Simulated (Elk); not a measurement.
# Collinear magnetic orders of HoBi with Elk, part 2 of 2

A self-consistent run ends on one state, which hangs on the start. Several orders of HoBi are started in Elk and their energies compared.

Elk 11.2.3 (patched build); PBE with U = 6.00 eV on Ho f; all-electron APW+lo, Dirac cores, scalar-relativistic bands.

So far. Step 2 (Run 1 (ferro +)): After 34 cycles the largest moment stands at 3.97 μB.

### Step 3. Order 2, typed as antiferro q=(0,1/2,1/2) +-

An opposed order shows whether the pairs that it reverses prefer unlike signs.

The cell is doubled to 4 atoms to hold this order. Its mesh is chosen so that both cells sample the same points.

elk.in reads:

```
tasks
  0

xctype
  20

rgkmax
  7.0

nempty
  8

swidth
  0.005512

reducebf
  0.6

epsengy
  1e-05

maxscl
  100

lmaxi
  3

spinpol
  .true.

sppath
  './'

avec
  0.00000000000 5.88460715208 5.88460715208
  11.76921430417 0.00000000000 11.76921430417
  11.76921430417 5.88460715208 5.88460715208

atoms
  2
  'Ho.in'
  2
  0.0000000000 0.0000000000 0.0000000000   0.000000 0.000000 -0.400000
  0.0000000000 0.5000000000 0.0000000000   0.000000 0.000000 0.400000
  'Bi.in'
  2
  0.5000000000 0.0000000000 0.5000000000   0.000000 0.000000 0.000000
  0.5000000000 0.5000000000 0.5000000000   0.000000 0.000000 0.000000

ngridk
  10 5 10

dft+u
  1 1
  1 3 0.220496 0.000000
```

Run with:

```sh
$ OMP_NUM_THREADS=4 elk
```

Numbers of over 12 decimals in the logs are rounded to 6 here.

Log:

```text
Warning(init1): few empty states an atom for a second variation :    8.000000000
 they are its basis, with spin, DFT+U, afieldc (12 by default), in Hartree-Fock and RDMFT; 30 and more for pressures
Warning(gndstate): core states of species 2 leak from the muffin-tin :   0.6987181009E-03
Warning(gndstate): forces or DFT+U at lmaxo under 8 : 6
  [figures from our tests cut]: type lmaxo 8 and lmaxapw 10

--- INFO.OUT ---
┌─────────────────────────┐
│ Elk code version 11.2.3 │
└─────────────────────────┘

All units are atomic (Hartree, Bohr, etc.)

┌─────────────────────────────────────────────────┐
│ Ground-state run starting from atomic densities │
└─────────────────────────────────────────────────┘

Lattice vectors :
   0.000000000       5.884607152       5.884607152
   11.76921430       0.000000000       11.76921430
   11.76921430       5.884607152       5.884607152

Species : 1 (Ho)
 parameters loaded from : Ho.in
 name : holmium
 nuclear charge    :   -67.00000000
 electronic charge :    67.00000000
 atomic mass :    300649.5814
 muffin-tin radius :    2.800000000
 number of radial points in muffin-tin :   1393
 inner part over the whole radius :   0.9927969598E-02
 number on inner part of muffin-tin    :    998
 approximate nuclear radius :   0.9754464560E-04
 number of mesh points to nuclear radius :    514
 atomic positions (lattice), magnetic fields (Cartesian) :
  1 :   0.00000000  0.00000000  0.00000000    0.00000000  0.00000000 -0.40000000
  2 :   0.00000000  0.50000000  0.00000000    0.00000000  0.00000000  0.40000000

Species : 2 (Bi)
 parameters loaded from : Bi.in
 name : bismuth
 nuclear charge    :   -83.00000000
 electronic charge :    83.00000000
 atomic mass :    380947.9285
 muffin-tin radius :    2.800000000
 number of radial points in muffin-tin :   1393
 inner part over the whole radius :   0.9976520004E-02
 number on inner part of muffin-tin    :   1001
 approximate nuclear radius :   0.1052171418E-03
 number of mesh points to nuclear radius :    526
 atomic positions (lattice), magnetic fields (Cartesian) :
  1 :   0.50000000  0.00000000  0.50000000    0.00000000  0.00000000  0.00000000
  2 :   0.50000000  0.50000000  0.50000000    0.00000000  0.00000000  0.00000000

Total number of atoms per unit cell :    4
Total muffin-tin volume :    367.8092903
 ratio of muffin-tin to unit cell volume :   0.4512427918

Spin treatment :
 spin-polarised
 global magnetic field (Cartesian) :    0.000000000       0.000000000       0.000000000
 collinear magnetisation in z-direction

Number of Bravais lattice symmetries :   16
Number of crystal symmetries         :   32
Crystal has inversion symmetry
Real symmetric eigensolver will be used

k-point grid :     10     5    10
k-point offset :    0.000000000       0.000000000       0.000000000
k-point set is reduced with full crystal symmetry group
Total number of k-points :       63

Muffin-tin radius times maximum |G+k| :    7.000000000
 using average radius
Maximum |G+k| for APW functions       :    2.500000000
Maximum (1/2)|G+k|²                   :    3.125000000
Maximum |G| for potential and density :    12.00000000
Constant for pseudocharge density :    8
 order of it for each species :   15  15
 order of it for pair densities of each species (exact exchange by exxq0 0: 15) :   10  10
Radial integration step length :    1

G-vector grid sizes :     32    64    56
Number of G-vectors :    23789

Maximum angular momentum used for
 APW functions            :    8
 outer part of muffin-tin :    6
 inner part of muffin-tin :    3

Number of empty states         :     32
Total number of valence states :    138
Total number of core states    :    228

Third-order local-orbitals added for an l without core states : T
Total number of local-orbitals :     98

Exchange-correlation functional :     20     0     0
 Perdew-Burke-Ernzerhof, Phys. Rev. Lett. 77, 3865 (1996)
 gradient requirement :    1
 generalised gradient approximation (GGA)

DFT+U calculation
 fully localised limit (FLL)
 see Phys. Rev. B 52, R5467 (1995)
 species : 1 (Ho), l = 3, U =   0.22049600, J =   0.00000000

Smearing type :    3
 Fermi-Dirac
Smearing width :   0.5512000000E-02
Effective electronic temperature (K) :    1740.551937

Mixing type :    3
 Broyden mixing, J. Phys. A: Math. Gen. 17, L317 (1984)

Kohn-Sham potential initialised from atomic data

┌──────────────────────────────┐
│ Self-consistent loop started │
└──────────────────────────────┘

┌─────────────────┐
│ Loop number : 1 │
└─────────────────┘

Energies :
 Fermi                       :     0.250025
 sum of occupied eigenvalues :     -42262.211957290
 electron kinetic            :      78123.274574393
 core electron kinetic       :      77353.986835494
 Coulomb                     :     -145201.68743726
 Coulomb potential           :     -119014.36260309
 nuclear-nuclear             :     -5462.2652079780
 electron-nuclear            :     -160564.53090414
 Hartree                     :      20825.108674864
 Madelung                    :     -85694.506135714
 xc potential                :     -1369.8800481029
 xc effective B-field        :     -1.383315
 external B-field            :      0.000000
 exchange                    :     -1312.5312978817
 correlation                 :     -17.918225171002
 DFT+U                       :      1.505516
 electron entropic           :    -0.12195850053307E-01
 total energy                :     -68407.369065967
 (external B-field energy excluded from total)

Density of states at Fermi energy :    120.7078368
 (states/Hartree/unit cell)

Estimated indirect band gap :   0.1140089210E-02
 from k-point 56 to k-point 28
Estimated direct band gap   :   0.4876047394E-02
 at k-point 28

Charges :
 core                        :    228.0000000
 valence                     :    72.00000000
 interstitial                :    9.941701087
 muffin-tins (core leakage)
  species : 1 (Ho)
   atom 1                    :    62.75121256     (  0.3659480107E-05)
   atom 2                    :    62.75121256     (  0.3659480107E-05)
  species : 2 (Bi)
   atom 1                    :    82.27793690     (  0.7188589101E-03)
   atom 2                    :    82.27793690     (  0.7188589101E-03)
 total in muffin-tins        :    290.0582989
 total calculated charge     :    299.9979028
 total charge                :    300.0000000
 error                       :   0.2097212966E-02

Moments :
 interstitial                :  -0.1995712380E-16
 muffin-tins
  species : 1 (Ho)
   atom 1                    :    7.218771169
   atom 2                    :   -7.218771169
  species : 2 (Bi)
   atom 1                    :  -0.6982154610E-02
   atom 2                    :   0.6982154610E-02
 total in muffin-tins        :    0.000000000
 total moment                :  -0.1995712380E-16

[... earlier loops left out ...]

┌──────────────────┐
│ Loop number : 37 │
└──────────────────┘

Energies :
 Fermi                       :     0.234045
 sum of occupied eigenvalues :     -42260.987198983
 electron kinetic            :      78282.913383898
 core electron kinetic       :      77356.728539467
 Coulomb                     :     -145364.09913803
 Coulomb potential           :     -118789.11343418
 nuclear-nuclear             :     -5462.2652079780
 electron-nuclear            :     -161113.54126524
 Hartree                     :      21211.707335189
 Madelung                    :     -85969.542420941
 xc potential                :     -1754.2492835252
 xc effective B-field        :    -0.537865
 external B-field            :      0.000000
 exchange                    :     -1323.1688359835
 correlation                 :     -18.058614127844
 DFT+U                       :      2.187306
 electron entropic           :    -0.47954098373725E-02
 total energy                :     -68420.230694052
 (external B-field energy excluded from total)

Density of states at Fermi energy :    38.17890466
 (states/Hartree/unit cell)

Estimated indirect band gap :   0.4820920867E-02
 from k-point 45 to k-point 19
Estimated direct band gap   :   0.6035475220E-02
 at k-point 45

Charges :
 core                        :    228.0000000
 valence                     :    72.00000000
 interstitial                :    6.674094568
 muffin-tins (core leakage)
  species : 1 (Ho)
   atom 1                    :    65.07821834     (  0.2741631654E-05)
   atom 2                    :    65.07821834     (  0.2741631654E-05)
  species : 2 (Bi)
   atom 1                    :    81.58473438     (  0.6987181009E-03)
   atom 2                    :    81.58473438     (  0.6987181009E-03)
 total in muffin-tins        :    293.3259054
 total calculated charge     :    299.9981253
 total charge                :    300.0000000
 error                       :   0.1874706962E-02

Moments :
 interstitial                :   0.7342932965E-17
 muffin-tins
  species : 1 (Ho)
   atom 1                    :    3.947350355
   atom 2                    :   -3.947350355
  species : 2 (Bi)
   atom 1                    :   0.9194798989E-02
   atom 2                    :  -0.9194798989E-02
 total in muffin-tins        :    0.000000000
 total moment                :   0.7342932965E-17

┌──────────────────────────────┐
│ Self-consistent loop stopped │
└──────────────────────────────┘

Warning : core states of species 2 leak from the muffin-tin :   0.6987181009E-03

Warning : forces or DFT+U at lmaxo under 8 : 6

Wrote STATE.OUT
```

The job ended after 18 min (4 threads of Arm Neoverse V1, shared host; peak memory 0.69 GiB; 71 min of CPU time).

Spin moment in the muffin-tin sphere by atom:

| atom | spin moment in the muffin-tin sphere (μB) |
| --- | --- |
| Ho1 | 3.95 |
| Ho2 | -3.95 |
| Bi3 | 0.01 |
| Bi4 | -0.01 |

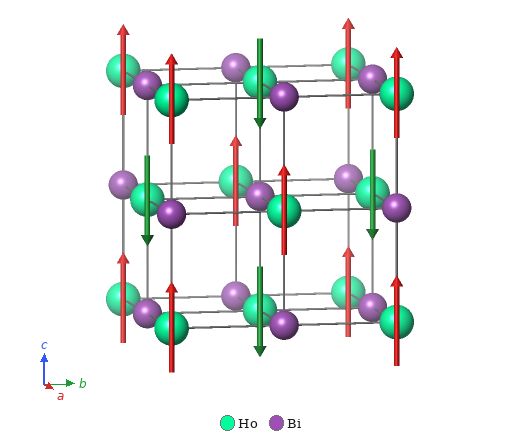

Spin moment in the muffin-tin sphere as arrows, the longest 3.95 μB. Up and down stand for the sign. Arrows give size and sign along the axis of quantisation, drawn up and down the page. The two directions have two colours. Some periodic images of atoms are drawn too.

Read from the output:

```yaml
density_of_states_at_the_fermi_level: 1.403 states/eV/cell
moment_between_the_spheres: 0 μB
magnetization: 0 μB
final_state: antiferromagnetic
```

It lies 182 meV a seeded atom over the first start, and its largest moment is 3.95 μB against 3.97 μB.

### Step 4. Run 3 (no spin polarisation)

A run without seeds gives the energy of the state without moments.

elk.in reads:

```
tasks
  0

xctype
  20

rgkmax
  7.0

nempty
  8

swidth
  0.005512

epsengy
  1e-05

maxscl
  100

lmaxi
  3

sppath
  './'

avec
  0.00000000000 5.88460715208 5.88460715208
  5.88460715208 0.00000000000 5.88460715208
  5.88460715208 5.88460715208 0.00000000000

atoms
  2
  'Ho.in'
  1
  0.0000000000 0.0000000000 0.0000000000   0.000000 0.000000 0.000000
  'Bi.in'
  1
  0.5000000000 0.5000000000 0.5000000000   0.000000 0.000000 0.000000

ngridk
  10 10 10

dft+u
  1 1
  1 3 0.220496 0.000000
```

Run with:

```sh
$ OMP_NUM_THREADS=4 elk
```

Log:

```text
Warning(init1): few empty states an atom for a second variation :    8.000000000
 they are its basis, with spin, DFT+U, afieldc (12 by default), in Hartree-Fock and RDMFT; 30 and more for pressures
Warning(gndstate): failed to reach self-consistency after 100 loops
Warning(gndstate): core states of species 2 leak from the muffin-tin :   0.6931590869E-03
Warning(gndstate): forces or DFT+U at lmaxo under 8 : 6
  [figures from our tests cut]: type lmaxo 8 and lmaxapw 10

--- INFO.OUT ---
┌─────────────────────────┐
[...]
muffin-tins (core leakage)
  species : 1 (Ho)
   atom 1                    :    60.39918491     (  0.1032047604E-04)
  species : 2 (Bi)
   atom 1                    :    82.95914655     (  0.6931590869E-03)
 total in muffin-tins        :    143.3583315
 total calculated charge     :    149.9988274
 total charge                :    150.0000000
[...]
┌──────────────────────────────┐
│ Self-consistent loop stopped │
└──────────────────────────────┘

Warning : core states of species 2 leak from the muffin-tin :   0.6931590869E-03

Warning : forces or DFT+U at lmaxo under 8 : 6

Wrote STATE.OUT

[key lines of the parts left out:]
total energy                :     -34081.521604489
```

It took 2.2 min on 4 threads; peak memory 0.23 GiB.

No converged result was reached; the numbers in the log don't describe the system.

The energy still jumps by eV from cycle to cycle: the cycles are not settling, and other mixing or another start is needed.

After 100 loops the RMS change of the potential stands at 3e+00 Ha, and it does not fall steadily.

### Step 5. Energies of the orders

These are free energies at a smearing of 0.15 eV, so its entropy term is in the differences. They are divided by the number of seeded atoms, so that cells of unlike size compare. Wavevectors q in the names are fractions of the reciprocal vectors of the first run's cell.

Orders:

| start | final state | typed order kept | energy over the lowest (meV a seeded atom) | largest sphere moment (μB) | net moment (μB a primitive cell) | DOS at the Fermi level (states/eV a primitive cell) | mesh matched | CPU time (s) |
| --- | --- | --- | --- | --- | --- | --- | --- | --- |
| ferro + | ferromagnetic | yes | 0 | 3.972 | 3.968 | 0.4977 | yes | 691.5 |
| antiferro q=(0,1/2,1/2) +- | antiferromagnetic | yes | 181.9 | 3.947 | 0 | 0.7015 | yes | 4232 |

### Step 6. What came out

* moments, largest by run: 3.97, 3.95 μB
* spread of the energies: 182 meV a seeded atom

**Reading.** No order can be named lowest. Under a U these runs may have ended in unlike orbital states: their energies lie far apart for exchange between like ions, or the runs differ in kind. The occupations were not compared, so the differences can't be taken as exchange energies. Open f shells have many stationary orbital fillings, so the state need not be the lowest, and spin-only moments miss the orbital part.

[Logs and program files are shortened in this print: banners, set-up blocks, solver, clock and traceback lines can be left out without a mark of their own.]

[Logs are printed without paths, hosts, clocks, repeated set-up lines and the standing remarks that a program may print on its own settings, such as how far it seeks lower states.]

[Hosts, paths, dates, database ids (printed as entryN), source tags and the programs' standing remarks are cut or masked in the printed files.]

[Where a cell is said to come from a database of computed structures, the database is the Materials Project.]
